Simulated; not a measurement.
Field-gradient calculation, with input and output: Fe

The run: field-gradient calculation of Fe (P-1, 1 atom in the cell). Method and program: DFT, PBE, PAW with the program's default frozen-core files, scalar-relativistic, spin-polarised.

The structure derives from a Materials Project entry. It belongs to a series of runs on one base structure; here: equal xy, yz and zx shear strains of +3 %, PAW files. Figures and captions count atoms from 1; the log counts them from 0 in places.

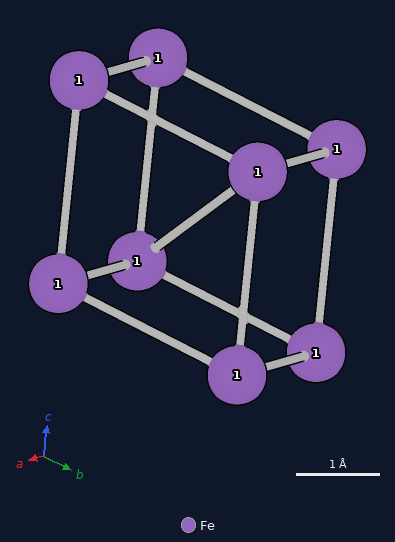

The structure as given in the input (ball-and-stick view of the reduced cell, seen slightly off an axis; atoms are numbered from 1 in the order of the input).

### Key numbers

```tsv
quantity	value
outcome	converged
space group (tolerance 0.01 Å)	P-1 (2)
electrons treated	16
free energy	−4480.4599 eV
Fermi energy	18.436 eV
net moment of the cell	2.21 μB
integrated absolute moment	2.33 μB
pressure	0.28 GPa
field gradient V_zz (10²¹ V/m²)	Fe −0.75
largest force (length of the vector)	under 0.001 eV/Å
hardware	1 thread of Intel Xeon (Sapphire Rapids), 64 GiB of memory available, shared host
wall time	61 s
peak memory	0.92 GiB
```

### Input file
```yaml
crystal:
  lattice:
    - [0.0586026728, 1.971216268, 1.9942312577]
    - [1.5279162873, 0.0519531731, 1.987581758]
    - [1.5275658053, 1.9642162862, 0.051602691]
  atoms:
    - { symbol: Fe, position: [0.0, 0.0, 0.0], spin: 3.0 }
magnetization:
  spin_polarized: true
kpoints:
  mp_grid: { grid: [16, 16, 16] }
scf:
  occupations: { method: fermi_dirac, width: 0.05 }
hamiltonian:
  xc: pbe
  pseudopotentials: { kind: paw }
output:
  forces: true
  stress: true
  eigenvalues: true
  efg: { contact_densities: true }
  write_density: true
  write_potential: true
  elf: true
  volumetric_format: npy
```

Command:
```bash
dft run input.yaml --threads 1 --pin off --max-ram 3072MiB --backend cpu --events-out ev --progress --plain --runs-dir out
```

### Output
```
Engine: dft, x86_64-unknown-linux-gnu
Pseudopotentials: kind: paw
Pseudopotential: Fe, paw, valence charge 16, recommended cutoff 420 eV (normal), Fe.paw
Functional definition: PBE
  parameter kappa = 0.804
  parameter beta = 0.06672455060314922
  exchange = pbe_x(kappa = kappa, mu = beta*pi^2/3)
  correlation = pbe_c(beta = beta)
Crystal: 1 atoms, lattice volume = 11.428 Å³
Basis set: ecut = 420 eV, 221 PW (Γ), exchange–correlation on 40×36×36 points (8 copies of the dense FFT grid, shifted against one another)
Bands: 14, of which v1, the nominal top of the filled ones, is band 8 counted from 1 (7 counted from 0)
Symmetry: 2 space group operations
Space group: P-1 (ITA 2), of the structure as read, at distance tolerance 2.3e-5 Å
Magnetic group: BNS 2.4 (UNI 4), of the structure as read, at distance tolerance 2.3e-5 Å
k-points: 2052 of 4096
Non-local potential: Fe, projectors of the file, l = 0: 3, l = 1: 2, l = 2: 3, l = 3: 1
PAW form: soft (Blöchl's): semilocal exchange-correlation on the pseudo side does not see the compensation charge
PAW one-centre angular grid: Fe, 590 points (default); XC on 64 Gauss nodes
Initial density: superposition of atomic densities (chi_scale 0.1, normalization cell)
Starting moments: Σ|m| = 3 μB on 1 of 1 site
Initial wavefunctions: pseudopotential atomic-orbital guess
Functional: x = pbe(κ = 0.804, μ = 0.2195149727645171), c = pbe(β = 0.06672455060314922)
SCF iter   1: F=—  HF=-4480.595791 eV  |F-HF|=—  |Δ(HF+E_count)|=         —  Δρ=1.36e-1 (↑1.36e-1 ↓4.88e-2)  dr2=1.62e0  dr2_m=5.36e-1  M=2.124 μB ∫|m|=2.155 μB  β_m=0.30  ethr=3.10e-3  ⟨swp⟩=4.9  Hψ=276339  notcnv=0
Mixer restart at iter 1: flushing history
preconditioner: auto → none  [metal: Δε(μ)=0.001 eV  Ē_g=14.403 eV  σ=0.050 eV  W_gap=0.00  n_scr=0 (ndim 8)  ℏωp=31.1 eV  f_vac=0.000  D(μ)=1.08/eV (n_scr^D=12)]
SCF iter   2: F=—  HF=-4479.851110 eV  |F-HF|=—  |Δ(HF+E_count)|=   7.45e-1  Δρ=3.11e-2 (↑2.21e-2 ↓3.11e-2)  dr2=4.82e-2  dr2_m=5.12e-2  M=2.322 μB ∫|m|=2.381 μB  β_m=0.29  ethr=3.10e-3  ⟨swp⟩=3.3  Hψ=144461  notcnv=0  defer=3899
SCF iter   3: F=—  HF=-4480.093968 eV  |F-HF|=—  |Δ(HF+E_count)|=   2.43e-1  Δρ=2.41e-2 (↑1.87e-2 ↓2.41e-2)  dr2=3.53e-3  dr2_m=4.58e-2  M=2.266 μB ∫|m|=2.334 μB  β_m=0.60  ethr=3.01e-4  ⟨swp⟩=3.2  Hψ=119593  notcnv=0  defer=3981
SCF iter   4: F=—  HF=-4480.434184 eV  |F-HF|=—  |Δ(HF+E_count)|=   3.40e-1  Δρ=5.33e-3 (↑5.33e-3 ↓4.65e-3)  dr2=5.93e-3  dr2_m=8.28e-4  M=2.232 μB ∫|m|=2.333 μB  β_m=0.71  ethr=2.21e-5  ⟨swp⟩=2.8  Hψ=122937  notcnv=0  defer=3986
SCF iter   5: F=—  HF=-4480.457811 eV  |F-HF|=—  |Δ(HF+E_count)|=   2.36e-2  Δρ=4.35e-3 (↑4.35e-3 ↓2.18e-3)  dr2=3.34e-3  dr2_m=1.66e-4  M=2.226 μB ∫|m|=2.334 μB  β_m=0.80  ethr=2.21e-5  ⟨swp⟩=2.4  Hψ=107326  notcnv=0  defer=3958
SCF iter   6: F=—  HF=-4480.459923 eV  |F-HF|=—  |Δ(HF+E_count)|=   2.11e-3  Δρ=1.81e-4 (↑1.57e-4 ↓1.81e-4)  dr2=2.37e-6  dr2_m=2.11e-6  M=2.215 μB ∫|m|=2.327 μB  β_m=0.90  ethr=2.09e-5  ⟨swp⟩=2.3  Hψ=95887  notcnv=0  defer=4033
SCF iter   7: F=—  HF=-4480.459931 eV  |F-HF|=—  |Δ(HF+E_count)|=   8.34e-6  Δρ=3.30e-5 (↑3.30e-5 ↓2.68e-5)  dr2=1.85e-8  dr2_m=7.10e-8  M=2.215 μB ∫|m|=2.327 μB  β_m=0.95  ethr=1.48e-8  ⟨swp⟩=2.1  Hψ=92901  notcnv=0  defer=4032
SCF iter   8: F=—  HF=-4480.459931 eV  |F-HF|=—  |Δ(HF+E_count)|=   1.75e-7  Δρ=1.67e-5 (↑1.67e-5 ↓1.62e-5)  dr2=8.70e-8  dr2_m=8.29e-10  M=2.215 μB ∫|m|=2.327 μB  β_m=0.92  ethr=1.15e-10  ⟨swp⟩=2.3  Hψ=89466  notcnv=0  defer=4032
SCF iter   9: F=-4480.459931 eV  HF=-4480.459931 eV  |F-HF|=3.18e-9  |Δ(HF+E_count)|=   3.00e-9  Δρ=4.94e-6 (↑1.92e-6 ↓4.94e-6)  dr2=4.05e-9  dr2_m=2.84e-10  M=2.215 μB ∫|m|=2.327 μB  ethr=1.15e-10  ⟨swp⟩=7.8  Hψ=317795  notcnv=0
SCF 1 converged in 9 iterations: F = -4480.459931 eV  dr2 = 4.05e-9
  greatest PAW one-centre occupation: 1.001 electrons in one spin orbital (limit 2), on the Fe atom at site 0 (counted from 0), in its partial waves of l = 1
SCF converged after 9 iterations
Magnetization: 2.2146 μB (9.1073 up, 6.8927 down)
Absolute magnetization: 2.3268 μB (∫|ρ↑−ρ↓|, with the PAW one-centre terms)
Spin contamination: 0.0369 ħ² per cell (⟨S²⟩ above its minimum at these occupations)
Per-site moments (μB) at R_I (Å): [(2.254376676015585, 0.9970644273158497)]
Free energy (F): -4480.459931 eV
Harris-Foulkes:  -4480.459931 eV  (|F-HF|=3.18e-9)
Internal energy: -4480.451329 eV  (E = F + TS)
E sigma→0 (E₀):  -4480.455630 eV
Entropy (-TS):   -0.008603 eV (-8.603 meV/atom)
Fermi energy:    18.436482 eV
--- Per-component energies (eV) ---
  E_band       = -213.402453
  E_kinetic    = 350.416771
  E_local      = -2073.083623  (includes V_loc(G=0)·N_el)
  E_nonlocal   = 218.614993
  E_hartree    = 870.690373
  E_xc         = -117.869656
  E_vxc        = -151.778958  (∫ρ·V_xc dr)
  E_paw        = -1366.375434  (= ΣΔE_a)
  E_vpaw       = -298.956998  (= ΣTr[D̂ρ^β])
  E_aug_tail   = 0.000862  (compensation charges beyond the density's cutoff)
  E_ewald      = -2362.845616
  E_smearing   = -0.008603  (= −TS)
  E_closure    = 0.000000  (closes the sum)
  Σ components = -4480.459931   (vs F -4480.459931, Δ=0.00e0)
--- Forces (eV/Å), atoms counted from 1 ---
  atom   1  Fe     0.00000000     0.00000000     0.00000000
  max |Σ_I F_I| component: 0.00e0 eV/Å
--- Stress (GPa, compression-positive) ---
       -5.144306      -3.212811      -2.782102
       -3.212801       3.892629      -2.547331
       -2.782100      -2.547324       2.094536
  P = ⅓ Tr σ = 0.2810 GPa (2.810 kbar)
--- PAW observables at the nuclei: V_zz in 10²¹ V/m², potentials from the cell's mean, atoms counted from 1 ---
  atom   1  Fe V_zz =    -0.750249   η = 0.9600   by run symmetry: allowed
            electrostatic potential = -3212.906872 V   contact ρ = 100579.139640 e/Å³   contact ρ_s (e/Å³): all electrons -3.779452, valence +1.785660
--- Band table (eV; the first three rows and the last of 4104) ---
  k-point 0 ↑: bands = ["-69.6689", "-35.5052", "-35.4591", "-35.4345", "9.9014", "15.8882", "16.0525", "16.4460", "17.0943", "17.4975", "41.2787", "43.0407", "43.7189", "47.1321"]
  k-point 1 ↑: bands = ["-69.6659", "-35.5100", "-35.4712", "-35.4385", "10.0623", "15.9029", "16.0683", "16.4515", "17.0821", "17.4709", "40.9313", "42.7570", "43.0341", "46.8177"]
  k-point 2 ↑: bands = ["-69.6575", "-35.5323", "-35.5023", "-35.4447", "10.5321", "15.8775", "16.0778", "16.5565", "17.0607", "17.4172", "39.3836", "41.4184", "42.7096", "46.1422"]
  k-point 2051 ↓: bands = ["-66.9333", "-33.2438", "-32.9413", "-32.8499", "14.6532", "17.0088", "18.2714", "19.6656", "20.4682", "20.9933", "26.2558", "37.6294", "40.7222", "43.4941"]
```

### File rho_z.tsv
```
# z_ang	rho[e/angstrom^3]	rho_spin[e/angstrom^3]
# format = dft-planar-average/11
# lattice	0.058602673	1.971216268	1.994231258
# lattice	1.527916287	0.051953173	1.987581758
# lattice	1.527565805	1.964216286	0.051602691
# sites	1
# site	26	0.000000000	0.000000000	0.000000000
0.000000	3.392537e0	5.213758e-1
0.138268	3.156044e0	4.845868e-1
0.276536	2.557625e0	3.900998e-1
0.414805	1.841580e0	2.745334e-1
0.553073	1.216702e0	1.711735e-1
0.691341	7.723453e-1	9.483429e-2
0.829609	5.064030e-1	4.564879e-2
0.967878	3.751010e-1	1.788681e-2
1.106146	3.235261e-1	4.467363e-3
1.244414	3.109109e-1	4.721937e-4
1.382682	3.235261e-1	4.467363e-3
1.520951	3.751010e-1	1.788681e-2
1.659219	5.064030e-1	4.564879e-2
1.797487	7.723453e-1	9.483429e-2
1.935755	1.216702e0	1.711735e-1
2.074023	1.841580e0	2.745334e-1
2.212292	2.557625e0	3.900998e-1
2.350560	3.156044e0	4.845868e-1
```

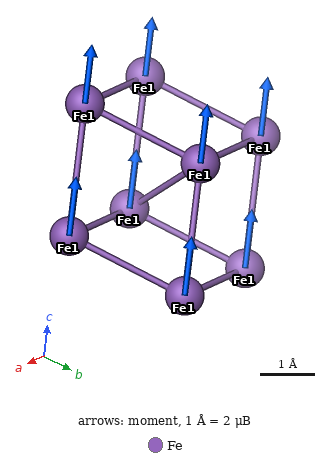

Magnetic moments of the sites as blue arrows (ball-and-stick view of the reduced cell, seen slightly off an axis; atoms are numbered from 1 in the order of the input); small moments hardly show. The run is collinear, so the axis drawn is arbitrary. Site moments: Fe1 (2.25 μB). They are counted near the atoms and needn't add up to the moment of the cell.

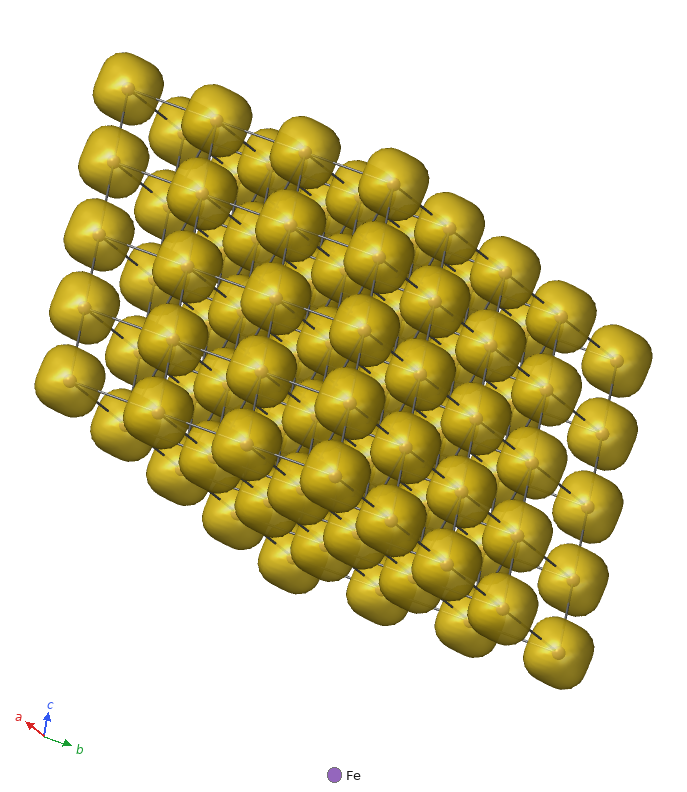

Isosurface of the spin density at +0.15 e/Å³ (yellow), seen at an oblique angle. Sticks mark near contacts. The outline is the cell set on symmetry axes. The cell of the calculation (1 atoms) carries 2.2 μB net. Core electrons are frozen (PAW), so the fields are smoothed inside the atomic spheres.

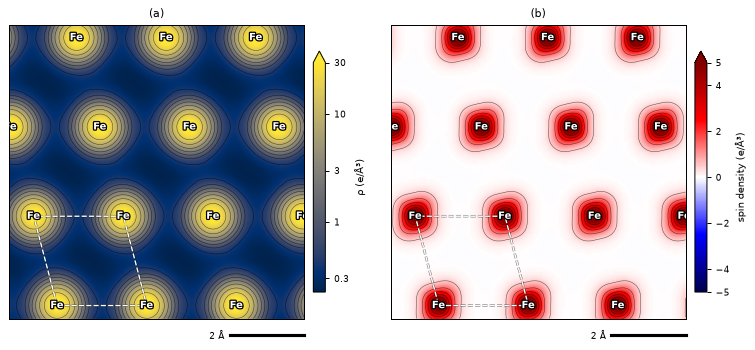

(a) valence charge density (pseudo); (b) spin density (up minus down) on the (010) plane of the conventional cell. Fe–Fe (2.42 Å): ρ at the midpoint is about 0.38 e/Å³. Fe–Fe (2.49 Å): ρ at the midpoint is about 0.34 e/Å³. Away from the nuclei the density in this plane falls to 0.22 e/Å³ at its lowest. The cell of the calculation (1 atoms) carries 2.2 μB net.
